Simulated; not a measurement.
**Single-point calculation of BHCl2O**

The run: single-point calculation of BHCl2O. Method and program: RKS BLYP-D4/def2-TZVPP.

The geometry comes from this level: PBE0-D4/def2-TZVP.

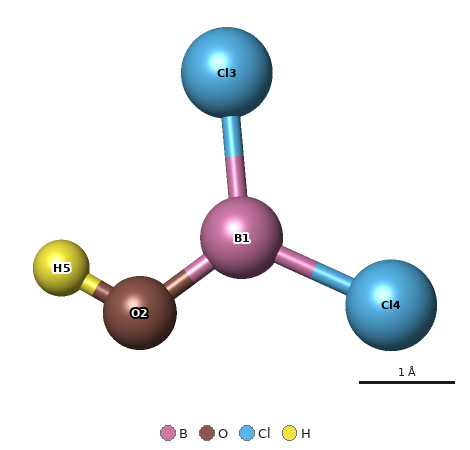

Fig. 1: The structure (ball-and-stick view, seen on its broad side; atoms are numbered from 1 in the order of the input). Bond lengths as drawn: B–Cl 1.75 to 1.76 Å, B–O 1.34 Å and H–O 0.96 Å.

**Input**
```yaml
crystal:
  periodic: [false, false, false]
  atoms:
    - {symbol: B, position_ang: [-0.876147, 0.578973, -1.446164]}
    - {symbol: O, position_ang: [0.357061, 0.933165, -1.834806]}
    - {symbol: Cl, position_ang: [-1.494183, -1.046872, -1.725577]}
    - {symbol: Cl, position_ang: [-1.879058, 1.763325, -0.647954]}
    - {symbol: H, position_ang: [0.840471, 0.222095, -2.265971]}
basis:
  gaussian: {orbitals: def2-TZVPP}
hamiltonian: {xc: {name: BLYP}, dispersion: d4}
```

Hardware: 4 threads of Arm Neoverse V2, 108 GiB of memory available, shared host.

Run as:
```bash
dft run in.yaml --threads 4 --pin off --events-out ev --progress --plain --max-ram 9574MiB
```

**What the program printed**
```
Functional definition: BLYP
  name "BLYP"
  cite "Becke, Phys. Rev. A 38, 3098 (1988) doi:10.1103/PhysRevA.38.3098"
  cite "Lee, Yang & Parr, Phys. Rev. B 37, 785 (1988) doi:10.1103/PhysRevB.37.785"
  parameter beta = 0.0042
  parameter a = 0.04918
  parameter b = 0.132
  parameter c = 0.2533
  parameter d = 0.349
  exchange = b88_x(beta = beta)
  correlation = lyp_c(a = a, b = b, c = c, d = d)
967 factors; their error is unknown
mean field evaluation 1: about -27783.1418 eV, gradient 6.4e1 eV
mean field evaluation 2: about -27748.4530 eV, gradient 1.4e2 eV
mean field evaluation 4: about -27789.6992 eV, gradient 9.2e0 eV
mean field evaluation 8: about -27789.8745 eV, gradient 1.5e-1 eV
mean field evaluation 16: about -27789.8565 eV, gradient 1.2e-4 eV
mean field -27789.85654305 eV, -1021.2583913159 hartree, gradient 2.3e-5 eV, S^2 0.000000; 0 other end points of the search recorded, 0 dependent functions left out
reference -27789.85685019 eV, -1021.2584026029 hartree; 24, 24 occupied and 136, 136 virtual orbitals, 967 factors
Total energy: -27790.11971879 eV, -1021.2680628460 hartree
```

**Key numbers**

- outcome: converged
- total energy: −27790.1197 eV
- mean-field energy: −27789.8569 eV
- dispersion energy: −0.2629 eV
- SCF solution under orbital rotations: stable
- wall time: 0.95 s (CPU time 3.2 s)
- peak memory: 0.51 GiB
